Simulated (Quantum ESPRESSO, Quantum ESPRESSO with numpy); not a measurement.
## What limits the mobility in KBr

Wanted: Fröhlich constants, polaron energies and a first estimate of mobilities in KBr.

Calculated with Quantum ESPRESSO 7.5; DFT PBE, scalar-relativistic, plane waves, PseudoDojo norm-conserving pseudopotentials, table sr-pbe-0.4.1-standard.

**1. Starting point**

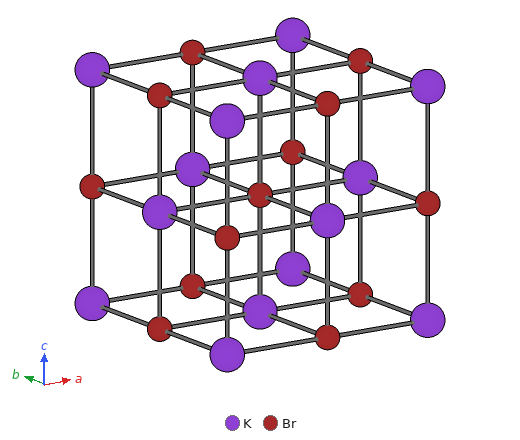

The cell as given, from a free direction (potassium purple, bromine red). This picture shows the conventional cell, with its axes. Some periodic images of atoms are drawn too.

**2. Ground state**

The self-consistent density of the unstrained cell, on which its band runs build.

scf.in reads:

```
 &control
    calculation='scf',
    prefix='x',
    outdir='./tmp',
    pseudo_dir='./pseudo',
    tprnfor=.true.,
    tstress=.true.,
 /
 &system
    ibrav=0,
    nat=2,
    ntyp=2,
    ecutwfc=74.0,
    occupations='fixed',
    nbnd=10,
 /
 &electrons
    conv_thr=1.0d-12,
    mixing_beta=0.7,
    electron_maxstep=100,
 /
ATOMIC_SPECIES
 K      39.0983  K.upf
 Br     79.9040  Br.upf
CELL_PARAMETERS angstrom
     0.000000000    3.300000000    3.300000000
     3.300000000    0.000000000    3.300000000
     3.300000000    3.300000000    0.000000000
ATOMIC_POSITIONS crystal
 K      0.000000000   0.000000000   0.000000000
 Br     0.500000000   0.500000000   0.500000000
K_POINTS automatic
 6 6 6 0 0 0
```

On the command line:

```console
$ OMP_NUM_THREADS=1 mpirun -n 4 pw.x -nk 4 -in scf.in > scf.out
```

The program printed:

```text
Program PWSCF v.7.5

     This program is part of the open-source Quantum ESPRESSO suite
     for quantum simulation of materials; please cite
         "P. Giannozzi et al., J. Phys.:Condens. Matter 21 395502 (2009);
         "P. Giannozzi et al., J. Phys.:Condens. Matter 29 465901 (2017);
         "P. Giannozzi et al., J. Chem. Phys. 152 154105 (2020);
     in publications or presentations arising from this work. More details at

     Message from routine setup:
[...]
Total force =     0.000000     Total SCF correction =     0.000000

     Computing stress (Cartesian axis) and pressure

          total   stress  (Ry/bohr**3)                   (kbar)     P=        7.02
   0.00004773  -0.00000000   0.00000000            7.02       -0.00        0.00
  -0.00000000   0.00004773   0.00000000           -0.00        7.02        0.00
   0.00000000   0.00000000   0.00004773            0.00        0.00        7.02

     Writing all to output data dir ./tmp/x.save/ :
     XML data file, charge density, pseudopotentials, collected wavefunctions

   JOB DONE.
[key lines of the parts left out:]
!    total energy              =     -91.83627247 Ry
convergence has been achieved in  11 iterations
```

It took 7.2 s on 4 MPI ranks of Arm Neoverse V1, shared host; peak memory 0.09 GiB.

This step gave:

| Property | Result |
| --- | --- |
| free energy | -1249.4961 eV |
| energy per atom | -624.7481 eV |
| volume per atom | 35.94 Å³ |
| pressure | 0.702 GPa |
| gap on the ground-state mesh | 4.436 eV |

At this level the gap is 4.44 eV on the k-mesh of the self-consistent run, which can miss the band edges.

**3. Effective masses**

Central differences along 13 directions give the curvature at each extremum. Two step lengths are used, which the caption names.

bands.in reads:

```
 &control
  verbosity = 'high'
    calculation='bands',
    prefix='x',
    outdir='./tmp',
    pseudo_dir='./pseudo',
 /
 &system
  nbnd = 16
    ibrav=0,
    nat=2,
    ntyp=2,
    ecutwfc=74.0,
    occupations='fixed',
 /
 &electrons
  diago_full_acc = .true.
  diago_thr_init = 1.0d-9
    conv_thr=1.0d-12,
    mixing_beta=0.7,
    electron_maxstep=100,
 /
ATOMIC_SPECIES
 K      39.0983  K.upf
 Br     79.9040  Br.upf
CELL_PARAMETERS angstrom
     0.000000000    3.300000000    3.300000000
     3.300000000    0.000000000    3.300000000
     3.300000000    3.300000000    0.000000000
ATOMIC_POSITIONS crystal
 K      0.000000000   0.000000000   0.000000000
 Br     0.500000000   0.500000000   0.500000000
K_POINTS crystal
 106
   0.000000000  0.000000000  0.000000000 1
   0.000000000  0.004201690  0.004201690 1
   0.004201690  0.000000000  0.004201690 1
   0.004201690  0.004201690  0.000000000 1
   0.002971044  0.002971044  0.005942088 1
  -0.002971044  0.002971044  0.000000000 1
   0.002971044  0.005942088  0.002971044 1
  -0.002971044  0.000000000  0.002971044 1
      [... 98 more points cut here ...]
```

On the command line:

```console
$ OMP_NUM_THREADS=1 mpirun -n 4 pw.x -nk 4 -in bands.in > bands.out
```

The program printed:

```text
[banner, memory and clock lines left out]
Program PWSCF v.7.5

     Atomic positions and unit cell read from directory:
     ./tmp/x.save/

     Message from routine setup:
     using ibrav=0 with symmetry is DISCOURAGED, use correct ibrav instead

     G-vector sticks info

     bravais-lattice index     =            0
     lattice parameter (alat)  =       8.8192  a.u.
     unit-cell volume          =     485.0298 (a.u.)^3
     number of atoms/cell      =            2
     number of atomic types    =            2
     number of electrons       =        16.00
[...]
k = 0.0059-0.0000 0.0000 (  5161 PWs)   bands (ev):

   -26.6619 -11.1781 -10.1388 -10.1388 -10.1388   1.1160   1.1164   1.1164
[...]
k =-0.0000 0.0059 0.0000 (  5161 PWs)   bands (ev):

[...]
k = 0.0000-0.0000 0.0059 (  5161 PWs)   bands (ev):

[...]
[... levels at further points cut ...]
          k = 0.0129-0.0129-0.0129 (  5149 PWs)   bands (ev):

   -26.6618 -11.1788 -10.1389 -10.1389 -10.1379   1.1112   1.1153   1.1153
     5.5614   8.7216   8.7285   8.7285   9.5475   9.5475  12.7258  15.9739

     XML data file, pseudopotentials, collected wavefunctions
```

Wall time 40 s (4 MPI ranks); peak memory 0.08 GiB.

This step gave:

```
gap                             : 4.436 eV
least direct gap at the extrema : 4.436 eV
```

Principal masses from central differences at 0.008 and 0.03 1/Å; none where several bands meet, where no mass tensor could be fitted or where the gap at the point is too small for a parabola; 0.04 and 0.08 1/Å away from Γ, extrapolated to zero step, since the plane-wave count jumps with k. Band extrema:

```csv
band,point,k1,k2,k3,valleys in the zone,degeneracy,E - E_VBM (eV),direct gap there (eV),m1 (m_e),m2 (m_e),m3 (m_e),DOS mass of one valley (m_e),conductivity mass (m_e),non-parabolicity (1/eV)
conduction,Γ,0,0,0,1,1,4.436,4.436,0.38,0.38,0.38,0.38,0.38,-
valence,Γ,0,0,0,1,3,0,4.436,-,-,-,-,-,-
```

The refined gap is 4.436 eV, within a few meV of the value on the ground-state mesh. The valence top is threefold here, which spin–orbit coupling would split.

**4. Deformation potentials**

Levels of different cells share no zero. Differences between bands need none; single edges are taken against the potential at the nuclei and a deep semicore band.

This step: DFT PBE, scalar-relativistic, plane waves, PseudoDojo norm-conserving pseudopotentials, table sr-pbe-0.4.1-standard (Quantum ESPRESSO with numpy post-processing).

Numbers from this step:

```
bulk modulus                            : 16.8 GPa
conduction volume potential             : -0.538 eV, from the deepest semicore band
valence volume potential                : 2.153 eV, from the deepest semicore band
C11                                     : 38.6 GPa
C12                                     : 5.9 GPa
C44                                     : 5 GPa
shear deformation potential b           : -0.156 eV (Bir-Pikus, valence band at Γ)
shear deformation potential d           : -1.275 eV (Bir-Pikus, valence band at Γ)
effective acoustic potentials           : 0.54, 2.69 eV, electrons and holes, as the scattering model takes them: the volume part, with a shear part where a uniaxial potential or b and d were obtained; below cubic symmetry the r.m.s. over the strain directions that were run, each counted once
volume deformation potential of the gap : -2.691 eV, dE_gap/dlnV
pressure coefficient of the gap         : 160 meV/GPa
```

Central differences at +-0.01; hydro per unit volume strain; trig: xy = yz = xz; mean over a degenerate set; potential at the nuclei: smooth potential under a Gaussian of 0.2 Å, mean over atoms; neither reference gives absolute potentials. Deformation, by row:

```csv
strain,band,point,kx (Å⁻¹),ky (Å⁻¹),kz (Å⁻¹),"dE/d(strain), from the electrostatic potential at the nuclei (eV)",the same from the deepest semicore band (eV),lowest branch less the mean (eV),highest branch less the mean (eV)
hydro,conduction,Γ,0,0,0,-1.654,-0.538,-,-
hydro,valence,Γ,0,0,0,1.037,2.153,0,0
zz,conduction,Γ,0,0,0,-1.652,-0.533,-,-
zz,valence,Γ,0,0,0,1.035,2.154,-0.312,0.156
trig,conduction,Γ,0,0,0,-0.012,-0.01,-,-
trig,valence,Γ,0,0,0,0.006,0.008,-4.417,2.209
```

One per cent more volume, by uniform scaling, moves the gap of 4.44 eV by -27 meV.

**5. Zone-centre phonons and dielectric response**

Polar scattering is set by the two dielectric constants and the longitudinal optical modes, which linear response at the zone centre gives.

This step: DFT PBE, scalar-relativistic, plane waves, PseudoDojo norm-conserving pseudopotentials, table sr-pbe-0.4.1-standard (Quantum ESPRESSO 7.5).

ph.in reads:

```
phonons
 &inputph
    prefix='x',
    outdir='./tmp',
    fildyn='g.dyn',
    tr2_ph=1.0d-16,
    epsil=.true.,
 /
0.000000000 0.000000000 0.000000000
```

scf.in is that of step 2.

On the command line:

```console
$ OMP_NUM_THREADS=1 mpirun -n 4 ph.x -nk 4 -in ph.in > ph.out
```

The program printed:

```text
[banner, memory and clock lines left out]
Program PHONON v.7.5

     ./tmp/x.save/

     IMPORTANT: XC functional enforced from input :
     Exchange-correlation= PBE
                           (   1   4   3   4   0   0   0)
     Any further DFT definition will be discarded
     Please, verify this is what you really want

     G-vector sticks info

     Reading collected, re-writing distributed wavefunctions in ./tmp/

     Number and degeneracy of irreps per q-point
       N         xq(1)         xq(2)         xq(3)   N irreps
[...]
freq (    1) =      -0.064566 [THz] =      -2.153694 [cm-1]
     freq (    2) =      -0.064566 [THz] =      -2.153694 [cm-1]
     freq (    3) =      -0.064566 [THz] =      -2.153694 [cm-1]
     freq (    4) =       3.372116 [THz] =     112.481685 [cm-1]
     freq (    5) =       3.372116 [THz] =     112.481685 [cm-1]
     freq (    6) =       3.372116 [THz] =     112.481685 [cm-1]
 **************************************************************************

     Mode symmetry, O_h (m-3m)  point group:

     freq (   1-   3) =         -2.2  [cm-1]   --> T_1u G_15  G_4- I
     freq (   4-   6) =        112.5  [cm-1]   --> T_1u G_15  G_4- I
```

Run time: 1.8 min. Hardware: 4 MPI ranks; peak memory 0.31 GiB; 7.2 min of CPU time.

This step gave:

```
Γ frequencies : -2.15, -2.15, -2.15, 112.5, 112.5, 112.5 cm⁻¹ (negative: imaginary), no sum rule, no LO-TO term
Γ symmetry    : T_1u G_15 G_4- I, T_1u G_15 G_4- I, T_1u G_15 G_4- I, T_1u G_15 G_4- I, T_1u G_15 G_4- I, T_1u G_15 G_4- I
```

ε∞:

```
2.56 0.00 0.00
0.00 2.56 0.00
0.00 0.00 2.56
```

Born charge (rows field, columns displacement), before the sum rule (e), principal values of the symmetric part by kind of site:

```csv
atom,atoms with these values,low,middle,high,mean
K1,1,1.13,1.13,1.13,1.13
Br2,1,-1.13,-1.13,-1.13,-1.13
```

In full for Br2:

```
-1.13  0.00  0.00
 0.00 -1.13  0.00
 0.00  0.00 -1.13
```

Normalised displacements of the dynamical-matrix file; no sum rule. Modes at Γ, with each element's share of the kinetic energy:

```csv
mode,frequency (cm⁻¹),symmetry,K %,Br %
1,-2.2,T_1u G_15 G_4- I,33,67
2,-2.2,T_1u G_15 G_4- I,33,67
3,-2.2,T_1u G_15 G_4- I,33,67
4,112.5,T_1u G_15 G_4- I,67,33
5,112.5,T_1u G_15 G_4- I,67,33
6,112.5,T_1u G_15 G_4- I,67,33
```

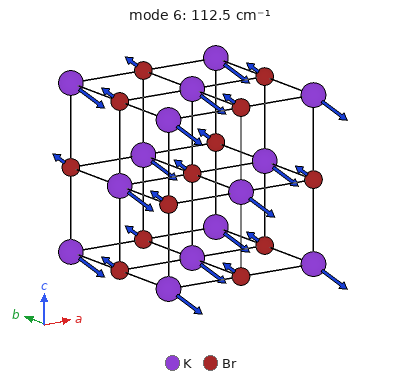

Displacement patterns of mode 6 at Γ; arrows are exaggerated. Some periodic images of atoms are drawn too.

**6. dynmat.x**

The dynamical matrix is diagonalised with the sum rule, and the modes' dipoles give the ionic part of the static constant.

dynmat.in reads:

```
 &input
    fildyn='g.dyn',
    asr='simple',
    fileig='dynmat.eig',
    lperm=.true.,
 /
```

On the command line:

```console
$ dynmat.x -in dynmat.in > dynmat.out
```

The program printed:

```text
[banner, memory and clock lines left out]
Program DYNMAT v.7.5

     Reading Dynamical Matrix from file g.dyn
     ...Force constants read
     ...epsilon and Z* read
     A direction for q was not specified:TO-LO splitting will be absent

     Polarizability (A^3 units)
     multiply by 0.658442 for Clausius-Mossotti correction
         8.900837   -0.000000   -0.000000
        -0.000000    8.900837   -0.000000
         0.000000   -0.000000    8.900837

     IR activities are in (D/A)^2/amu units

# mode   [cm-1]    [THz]      IR
    1     -0.00   -0.0000    0.0000
    2     -0.00   -0.0000    0.0000
    3      0.00    0.0000    0.0000
    4    112.50    3.3727    1.1175
    5    112.50    3.3727    1.1175
    6    112.50    3.3727    1.1175

Electronic dielectric permittivity tensor (relative, adimensional)
[...]
... with zone-center polar mode contributions
[...]
0.000000    5.176151    0.000000
         0.000000    0.000000    5.176151
```

It took 0.45 s on 1 thread; peak memory 0.31 GiB.

Numbers from this step:

| Item | Value |
| --- | --- |
| frequencies | 0, 0, 0, 112.5, 112.5, 112.5 cm⁻¹ |

Unit eigenvectors of the mass-weighted matrix after the sum rule; no LO-TO term. Modes at Γ, with each element's share of the kinetic energy:

```csv
mode,frequency (cm⁻¹),symmetry,K %,Br %
1,0.0,T_1u G_15 G_4- I,33,67
2,0.0,T_1u G_15 G_4- I,33,67
3,0.0,T_1u G_15 G_4- I,33,67
4,112.5,T_1u G_15 G_4- I,67,33
5,112.5,T_1u G_15 G_4- I,67,33
6,112.5,T_1u G_15 G_4- I,67,33
```

Each mode apart, no LO-TO term. Lines of the infrared spectrum (strongest = 100):

```csv
position (cm⁻¹),lines merged,label,"IR intensity, relative"
112,3,T_1u G_15 G_4- I,100
```

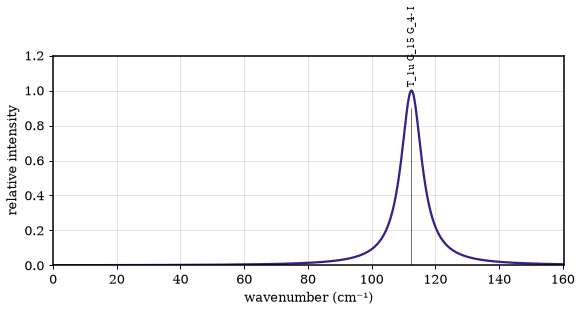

The infrared spectrum, broadened with Lorentzians of width 8 cm⁻¹; bars mark the lines.

ε₀ (ions relaxed, fixed cell):

```
5.18 0.00 0.00
0.00 5.18 0.00
0.00 0.00 5.18
```

**7. Zone-centre modes with the field of longitudinal waves**

dynmat.in reads:

```
 &input
    fildyn='g.dyn',
    asr='simple',
    fileig='dynmat.eig',
    q(1)=1.0,
    q(2)=0.0,
    q(3)=0.0,
 /
```

On the command line:

```console
$ dynmat.x -in dynmat.in > dynmat.out
```

The program printed:

```text
[banner, memory and clock lines left out]
Program DYNMAT v.7.5

     Reading Dynamical Matrix from file g.dyn
     ...Force constants read
     ...epsilon and Z* read

     Polarizability (A^3 units)
     multiply by 0.658442 for Clausius-Mossotti correction
         8.900837   -0.000000   -0.000000
        -0.000000    8.900837   -0.000000
         0.000000   -0.000000    8.900837

     IR activities are in (D/A)^2/amu units

# mode   [cm-1]    [THz]      IR
    1     -0.00   -0.0000    0.0000
    2     -0.00   -0.0000    0.0000
    3     -0.00   -0.0000    0.0000
    4    112.50    3.3727    1.1175
    5    112.50    3.3727    1.1175
    6    160.09    4.7994    1.1175
```

Elapsed: 0.45 s, on 1 thread; peak memory 0.31 GiB.

Numbers from this step:

| Item | Value |
| --- | --- |
| frequencies | 0, 0, 0, 112.5, 112.5, 160.1 cm⁻¹ |

**8. Polaron and mobility models**

The masses and dielectric data now enter closed formulas: Feynman's polaron for polar coupling.

This step: DFT PBE, scalar-relativistic, plane waves, PseudoDojo norm-conserving pseudopotentials, table sr-pbe-0.4.1-standard (Quantum ESPRESSO with numpy post-processing).

Isotropic Froehlich model, one effective LO mode; binding, v, w, mass and radius near 0 K, while the mobility takes v and w at 300 K. Polarons, by row:

```csv
carrier,Froehlich alpha,alpha hw (meV),Feynman binding energy (meV),v,w,model mass v²/w² (band masses),radius (Å),Hellwarth mobility at 300 K (cm²/Vs)
electron,3.2,63.4,66.8,3.42,2.47,1.93,30.3,18.7
hole,8.62,171,216,9.07,1.3,48.5,4.84,0.209
```

Polar modes alone. Table of electron mobility, Hellwarth polaron by temperature:

```csv
temperature (K),"electron mobility, Hellwarth polaron (cm²/Vs)"
100,51.8
150,30.4
200,23.8
300,18.7
400,16.4
500,15
700,13.2
```

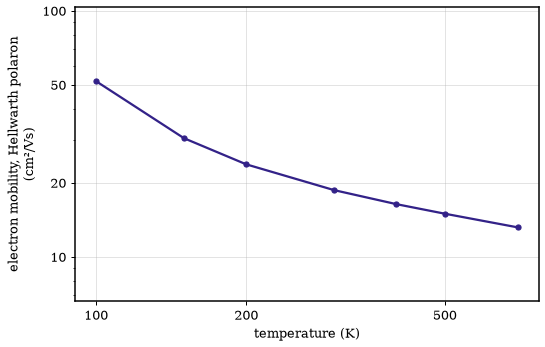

Electron mobility, Hellwarth polaron, plotted against temperature.

Polar modes alone. Hole mobility, Hellwarth polaron against temperature:

```csv
temperature (K),"hole mobility, Hellwarth polaron (cm²/Vs)"
100,0.736
150,0.301
200,0.223
300,0.209
400,0.224
500,0.238
700,0.257
```

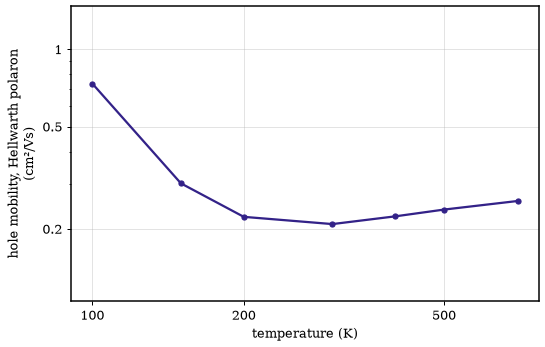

Hole mobility, Hellwarth polaron against temperature.

Formulas: α = (e²/4πε₀ħ)(1/ε∞ − 1/ε₀)√(m/2ħω) with the density-of-states mass of one valley; Feynman's variational v and w at temperature (Ōsaka), with Hellwarth's mobility on the conductivity mass; acoustic rate ∝ D² kT g(E)/C; Brooks–Herring impurities; elastic rates added at each energy, and the polar term solved with its in-scattering on Rode's ladder of energies E ± ħω; hydrogenic level 13.6 eV · m/ε₀² on the conductivity mass.

The models took:

| Quantity | Value |
| --- | --- |
| masses from | DFT PBE, scalar-relativistic, plane waves, PseudoDojo norm-conserving pseudopotentials, table sr-pbe-0.4.1-standard  |
| coupling from | DFT PBE, scalar-relativistic, plane waves, PseudoDojo norm-conserving pseudopotentials, table sr-pbe-0.4.1-standard  |
| ε∞ | 2.556  |
| ε static | 5.176  |
| LO energy | 19.85 meV, effective (Hellwarth-Biaggio B) |
| longitudinal modulus | 29.5 GPa |
| potential reference | deepest semicore band  |
| electron DOS mass | 0.38 m_e, one valley and band |
| electron conductivity mass | 0.38 m_e |
| electron valleys or bands | 1  |
| hole DOS mass | 2.76 m_e, one valley and band |
| hole conductivity mass | 3.13 m_e |
| hole valleys or bands | 3  |

**9. Results**

```
electron polaron : α = 3.2, binding 66.8 meV, Hellwarth mobility (polar modes) 18.7 cm²/Vs at 300 K
hole polaron     : α = 8.62, binding 216 meV, Hellwarth mobility (polar modes) 0.209 cm²/Vs at 300 K
```

In words: The electron couples with intermediate strength, and forms a large polaron of raised mass. The hole couples strongly (α over 6): the continuum model fails near the lattice spacing, and a small polaron is likely. No relaxation-time mobility is given for the electron: its polar coupling is too strong for a scattering picture. No relaxation-time mobility is given for the hole: its polar coupling is too strong for a scattering picture. The continuum model cannot tell whether a carrier traps itself on a few atoms, as holes do in many halides and oxides. These are closed-form models on parabolic, isotropic bands, good for trends. They leave out intervalley, optical deformation and piezoelectric scattering, so where polar coupling is weak the mobilities can be several times too high, for holes up to ten times. Semilocal functionals usually give gaps that are too small, and light masses that are too light along with them. Spin–orbit coupling is left out, which can shift and split bands of the heavier elements.

[Launcher and loader lines and one remark on files are left out of these logs.]

[Logs are printed without paths, hosts, clocks, repeated set-up lines and the standing remarks that a program may print on its own settings, such as how far it seeks lower states.]

[Hosts, paths, dates, database ids (printed as entryN), source tags and the programs' standing remarks are cut or masked in the printed files.]
